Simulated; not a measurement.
**Molecular dynamics, with input and output: CH$_{5}$NOZn (part 1 of 2)**

CH$_{5}$NOZn, SMILES C[O][Zn][NH2], computed with UKS BLYP/def2-SVP.

The geometry comes from this level: PBE0-D4/def2-TZVP. Figures and captions count atoms from 1; the log counts them from 0 in places.

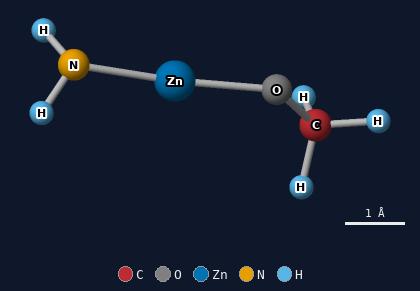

Fig. 1: The input geometry (ball-and-stick view, seen at a tilt). Sticks mark near contacts.

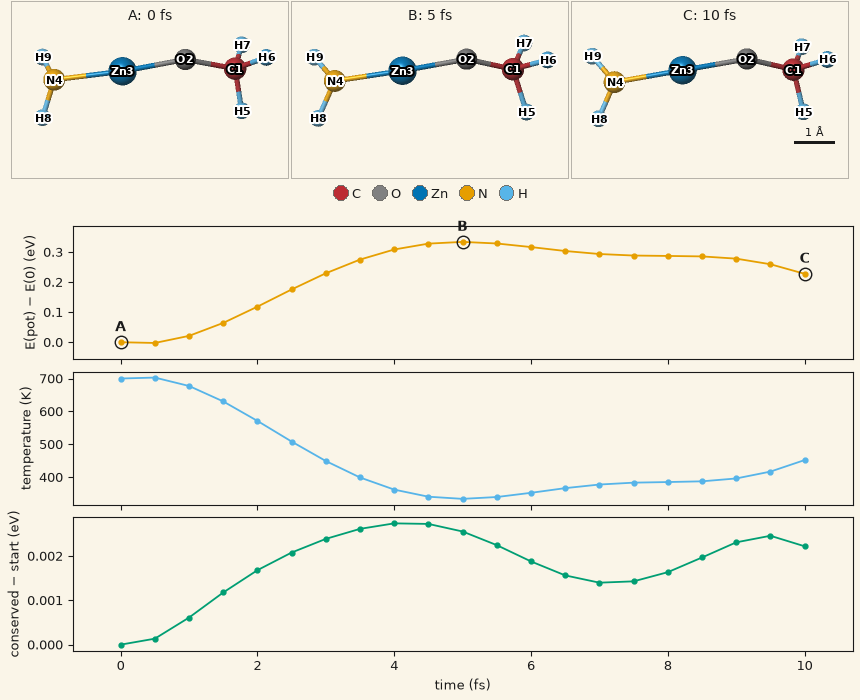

Fig. 2: Frames of the molecular dynamics (ball-and-stick, seen at a tilt) above the curves, on which the letters mark them. The trajectory kept here has 21 frames over 10 fs. The temperature starts at 700 K, ranges from 334 to 703 K and averages 381 K over the second half. The potential energy ends 0.228 eV above its first value. The conserved quantity stays within 0.0027 eV. After an unweighted best fit of the last frame on the first, the root-mean-square displacement is 0.11 Å, and H9 has moved furthest (0.23 Å).

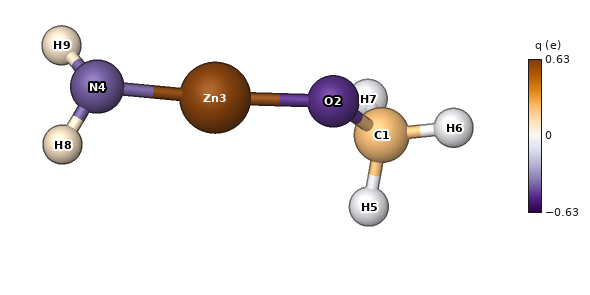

Fig. 3: Mulliken charges, as the colour of each atom (ball-and-stick view, seen at a tilt; atoms are numbered from 1 in the order of the input). By element: C +0.25, O −0.50, Zn +0.60, N −0.41 and H −0.04 to +0.09 e.

The input and output of the run follow.

**Input**
```yaml
crystal:
  periodic: [false, false, false]
  atoms:
    - {symbol: C, position_ang: [0.284240, 1.917008, 0.137099]}
    - {symbol: O, position_ang: [0.548212, 0.710748, 0.792967]}
    - {symbol: Zn, position_ang: [0.056255, -0.900115, 0.254107]}
    - {symbol: N, position_ang: [-0.326358, -2.637085, -0.079509]}
    - {symbol: H, position_ang: [0.726041, 1.962764, -0.868483]}
    - {symbol: H, position_ang: [0.718460, 2.737570, 0.720006]}
    - {symbol: H, position_ang: [-0.790919, 2.122685, 0.036377]}
    - {symbol: H, position_ang: [0.091110, -3.031151, -0.911583]}
    - {symbol: H, position_ang: [-1.307041, -2.882424, -0.080991]}
basis:
  gaussian: {orbitals: def2-SVP}
magnetization: {spin_polarized: true, initial_magnetization: 0}
hamiltonian: {xc: {name: BLYP}}
md: {timestep: 0.5 fs, n_steps: 20, ensemble: nvt_nose_hoover, temperature: 700, initial_velocities: maxwell_boltzmann, seed: 619}
```

Command:
```bash
dft run in.yaml --threads 4 --pin off --events-out ev --progress --plain --max-ram 10444MiB
```

**What the program printed**
```
Functional definition: BLYP
  name "BLYP"
  cite "Becke, Phys. Rev. A 38, 3098 (1988) doi:10.1103/PhysRevA.38.3098"
  cite "Lee, Yang & Parr, Phys. Rev. B 37, 785 (1988) doi:10.1103/PhysRevB.37.785"
  parameter beta = 0.0042
  parameter a = 0.04918
  parameter b = 0.132
  parameter c = 0.2533
  parameter d = 0.349
  exchange = b88_x(beta = beta)
  correlation = lyp_c(a = a, b = b, c = c, d = d)
1121 factors; their error is unknown
mean field evaluation 1: about -53044.8582 eV, gradient 7.3e1 eV
mean field evaluation 2: about -52901.5742 eV, gradient 1.7e2 eV
mean field evaluation 4: about -53063.2291 eV, gradient 2.4e1 eV
mean field evaluation 8: about -53065.3271 eV, gradient 2.6e-1 eV
mean field evaluation 16: about -53065.2786 eV, gradient 1.2e-4 eV
mean field -53065.27855192 eV, -1950.1130178454 hartree, gradient 1.9e-5 eV, S^2 0.000000; 0 other end points of the search recorded, 0 dependent functions left out
the calculation of the forces begins
reference -53065.27889081 eV, -1950.1130302992 hartree; 28, 28 occupied and 70, 70 virtual orbitals, 1121 factors
md step     0: t =     0.00 fs  T =   700.0 K  F+E_penalty+E_count = -53065.27855192 eV  E_kin = 0.633374 eV  conserved = -53064.64517793 eV  (31 SCF iters)
these checks for a lower state are left out or cut short: starts, cluster_reference, orbital_swaps, neighbouring_geometries, increment
1121 factors; their error is unknown
mean field -53065.28103916 eV, -1950.1131092499 hartree, gradient 1.7e-5 eV, S^2 0.000000; 0 other end points of the search recorded, 0 dependent functions left out
[... from here on the field's lines of each further geometry are left out, up to the last ...]
md step     1: t =     0.50 fs  T =   702.9 K  F+E_penalty+E_count = -53065.28103916 eV  E_kin = 0.635996 eV  conserved = -53064.64504270 eV  (33 SCF iters)
md step     2: t =     1.00 fs  T =   677.3 K  F+E_penalty+E_count = -53065.25740805 eV  E_kin = 0.612841 eV  conserved = -53064.64456669 eV  (32 SCF iters)
md step     3: t =     1.50 fs  T =   630.3 K  F+E_penalty+E_count = -53065.21429283 eV  E_kin = 0.570293 eV  conserved = -53064.64400054 eV  (31 SCF iters)
md step     4: t =     2.00 fs  T =   571.0 K  F+E_penalty+E_count = -53065.16018315 eV  E_kin = 0.516690 eV  conserved = -53064.64349815 eV  (32 SCF iters)
md step     5: t =     2.50 fs  T =   508.2 K  F+E_penalty+E_count = -53065.10296055 eV  E_kin = 0.459873 eV  conserved = -53064.64309979 eV  (33 SCF iters)
md step     6: t =     3.00 fs  T =   449.0 K  F+E_penalty+E_count = -53065.04906690 eV  E_kin = 0.406301 eV  conserved = -53064.64279178 eV  (33 SCF iters)
md step     7: t =     3.50 fs  T =   399.0 K  F+E_penalty+E_count = -53065.00353295 eV  E_kin = 0.361011 eV  conserved = -53064.64256566 eV  (31 SCF iters)
md step     8: t =     4.00 fs  T =   362.1 K  F+E_penalty+E_count = -53064.97001315 eV  E_kin = 0.327639 eV  conserved = -53064.64244182 eV  (33 SCF iters)
md step     9: t =     4.50 fs  T =   340.5 K  F+E_penalty+E_count = -53064.95047058 eV  E_kin = 0.308112 eV  conserved = -53064.64245510 eV  (32 SCF iters)
md step    10: t =     5.00 fs  T =   334.0 K  F+E_penalty+E_count = -53064.94468900 eV  E_kin = 0.302196 eV  conserved = -53064.64262629 eV  (32 SCF iters)
md step    11: t =     5.50 fs  T =   339.6 K  F+E_penalty+E_count = -53064.95004278 eV  E_kin = 0.307286 eV  conserved = -53064.64293361 eV  (33 SCF iters)
md step    12: t =     6.00 fs  T =   352.4 K  F+E_penalty+E_count = -53064.96193588 eV  E_kin = 0.318866 eV  conserved = -53064.64330062 eV  (33 SCF iters)
md step    13: t =     6.50 fs  T =   366.6 K  F+E_penalty+E_count = -53064.97504692 eV  E_kin = 0.331725 eV  conserved = -53064.64361583 eV  (34 SCF iters)
md step    14: t =     7.00 fs  T =   377.6 K  F+E_penalty+E_count = -53064.98505361 eV  E_kin = 0.341642 eV  conserved = -53064.64377995 eV  (33 SCF iters)
md step    15: t =     7.50 fs  T =   383.3 K  F+E_penalty+E_count = -53064.99011494 eV  E_kin = 0.346816 eV  conserved = -53064.64375018 eV  (32 SCF iters)
md step    16: t =     8.00 fs  T =   385.1 K  F+E_penalty+E_count = -53064.99146133 eV  E_kin = 0.348462 eV  conserved = -53064.64354251 eV  (32 SCF iters)
md step    17: t =     8.50 fs  T =   387.3 K  F+E_penalty+E_count = -53064.99303737 eV  E_kin = 0.350470 eV  conserved = -53064.64321162 eV  (32 SCF iters)
md step    18: t =     9.00 fs  T =   396.0 K  F+E_penalty+E_count = -53065.00046055 eV  E_kin = 0.358344 eV  conserved = -53064.64287030 eV  (33 SCF iters)
md step    19: t =     9.50 fs  T =   416.9 K  F+E_penalty+E_count = -53065.01907838 eV  E_kin = 0.377233 eV  conserved = -53064.64272192 eV  (31 SCF iters)
the calculation of the forces begins
reference -53065.05124111 eV, -1950.1046643273 hartree; 28, 28 occupied and 70, 70 virtual orbitals, 1121 factors
1121 factors; their error is unknown
mean field evaluation 192: about -53065.0509 eV, gradient 2.1e-2 eV
mean field -53065.05089758 eV, -1950.1046517027 hartree, gradient 1.4e-5 eV, S^2 0.000000; 1 other end points of the search recorded, 0 dependent functions left out
the calculation of the forces begins
reference -53065.05124111 eV, -1950.1046643273 hartree; 28, 28 occupied and 70, 70 virtual orbitals, 1121 factors
md step    20: t =    10.00 fs  T =   452.0 K  F+E_penalty+E_count = -53065.05089758 eV  E_kin = 0.408953 eV  conserved = -53064.64295907 eV  (32 SCF iters)
Total energy: -53065.05124111 eV, -1950.1046643273 hartree
Atom 0 at     0.278267     1.869783     0.095762 Å, force     2.830721     1.458691     0.437972 eV/Å
Atom 1 at     0.604429     0.752878     0.842127 Å, force    -0.224868    -1.712638    -0.136407 eV/Å
Atom 2 at     0.035448    -0.897061     0.263687 Å, force     0.217286     0.273661     0.104226 eV/Å
Atom 3 at    -0.305425    -2.637265    -0.145192 Å, force     0.645296     0.354348     0.150946 eV/Å
Atom 4 at     0.732169     1.999111    -0.916681 Å, force     0.080927    -0.526594    -0.278963 eV/Å
Atom 5 at     0.711643     2.755684     0.635804 Å, force    -0.045832     0.031423    -0.002771 eV/Å
Atom 6 at    -0.729247     2.118967     0.010271 Å, force    -2.905434     0.266669    -0.265145 eV/Å
Atom 7 at     0.103580    -3.134957    -0.929285 Å, force     0.346589     0.077070    -0.400097 eV/Å
Atom 8 at    -1.142924    -3.130944     0.098835 Å, force    -0.944686    -0.222632     0.390239 eV/Å
Dipole moment:    -0.260397    -0.226141    -0.288787 e Å
```

**Trajectory as extended XYZ (Å, eV, eV/Å), 21 frames, from step=0 to step=20**
```
9
Properties=species:S:1:pos:R:3:forces:R:3 step=0 time_fs=0.0 energy=-53065.27855 temperature=700.0
C     0.2842    1.9170    0.1371    0.0268  -0.3375   0.1041
O     0.5482    0.7107    0.7930    0.3088  -0.1134   0.5379
Zn    0.0563   -0.9001    0.2541   -0.1215  -0.0307  -0.2004
N    -0.3264   -2.6371   -0.0795    0.3844   0.0129   0.6466
H     0.7260    1.9628   -0.8685    0.2186   0.1486  -0.5977
H     0.7185    2.7376    0.7200    0.2175   0.5225   0.2724
H    -0.7909    2.1227    0.0364   -0.6006   0.2356  -0.1097
H     0.0911   -3.0312   -0.9116    0.2716  -0.2707  -0.6169
H    -1.3070   -2.8824   -0.0810   -0.7056  -0.1674  -0.0361
9
Properties=species:S:1:pos:R:3:forces:R:3 step=1 time_fs=0.5 energy=-53065.28104 temperature=702.9
C     0.2859    1.9104    0.1362   -0.6823  -0.0009  -0.0330
O     0.5507    0.7148    0.7948    0.3063  -0.3491   0.5266
Zn    0.0552   -0.9001    0.2546   -0.1012   0.0346  -0.1949
N    -0.3253   -2.6351   -0.0819    0.7181  -0.2476   0.1394
H     0.7297    1.9779   -0.8661    0.2006   0.0223  -0.6809
H     0.7190    2.7340    0.7068    0.2559   0.6412   0.4314
H    -0.8103    2.1321    0.0350    0.0617   0.0631  -0.0645
H     0.0900   -3.0485   -0.9215    0.1038   0.0018  -0.1481
H    -1.2968   -2.9034   -0.0767   -0.8629  -0.1654   0.0240
9
Properties=species:S:1:pos:R:3:forces:R:3 step=2 time_fs=1.0 energy=-53065.25741 temperature=677.3
C     0.2875    1.9038    0.1353   -1.2391   0.3772  -0.1836
O     0.5532    0.7188    0.7967    0.3035  -0.5769   0.5163
Zn    0.0542   -0.9000    0.2551   -0.0820   0.0966  -0.1894
N    -0.3242   -2.6332   -0.0844    0.9127  -0.5437  -0.3379
H     0.7338    1.9931   -0.8653    0.1581  -0.1071  -0.7048
H     0.7202    2.7320    0.6947    0.2657   0.7097   0.5527
H    -0.8295    2.1416    0.0334    0.6261  -0.1006  -0.0269
H     0.0891   -3.0658   -0.9317   -0.0515   0.2774   0.2929
H    -1.2885   -2.9248   -0.0723   -0.8935  -0.1327   0.0807
9
Properties=species:S:1:pos:R:3:forces:R:3 step=3 time_fs=1.5 energy=-53065.21429 temperature=630.3
C     0.2888    1.8973    0.1343   -1.6250   0.7997  -0.3405
O     0.5558    0.7228    0.7986    0.2997  -0.7965   0.5076
Zn    0.0531   -0.8999    0.2556   -0.0642   0.1544  -0.1832
N    -0.3229   -2.6314   -0.0868    0.9480  -0.8584  -0.7423
H     0.7383    2.0080   -0.8663    0.0936  -0.2387  -0.6692
H     0.7220    2.7318    0.6839    0.2443   0.7178   0.6282
H    -0.8472    2.1509    0.0318    1.0752  -0.2490   0.0027
H     0.0880   -3.0825   -0.9412   -0.1752   0.5309   0.6655
H    -1.2825   -2.9465   -0.0677   -0.7963  -0.0602   0.1311
9
Properties=species:S:1:pos:R:3:forces:R:3 step=4 time_fs=2.0 energy=-53065.16018 temperature=571.0
C     0.2897    1.8910    0.1333   -1.8485   1.2638  -0.4955
O     0.5584    0.7266    0.8007    0.2946  -1.0075   0.5009
Zn    0.0521   -0.8998    0.2561   -0.0477   0.2070  -0.1756
N    -0.3215   -2.6298   -0.0894    0.8368  -1.1744  -1.0506
H     0.7430    2.0223   -0.8688    0.0122  -0.3710  -0.5816
H     0.7244    2.7332    0.6746    0.1928   0.6631   0.6559
H    -0.8623    2.1596    0.0302    1.4111  -0.3791   0.0252
H     0.0866   -3.0979   -0.9491   -0.2581   0.7452   0.9480
H    -1.2783   -2.9683   -0.0628   -0.5933   0.0529   0.1733
9
Properties=species:S:1:pos:R:3:forces:R:3 step=5 time_fs=2.5 energy=-53065.10296 temperature=508.2
C     0.2903    1.8849    0.1321   -1.9333   1.7581  -0.6408
O     0.5611    0.7303    0.8028    0.2879  -1.2085   0.4958
Zn    0.0510   -0.8998    0.2566   -0.0323   0.2537  -0.1660
N    -0.3199   -2.6283   -0.0922    0.6142  -1.4726  -1.2541
H     0.7477    2.0358   -0.8727   -0.0785  -0.5012  -0.4548
H     0.7273    2.7362    0.6668    0.1165   0.5517   0.6396
H    -0.8741    2.1674    0.0286    1.6450  -0.4904   0.0416
H     0.0845   -3.1115   -0.9548   -0.2972   0.9100   1.1325
H    -1.2755   -2.9900   -0.0575   -0.3224   0.1992   0.2062
```

Timing: the run behind this (9 atoms in its input) needed 15 s of wall time on 4 threads of AMD EPYC 9R45. The host was shared, so the time is rough. The program was a development build.
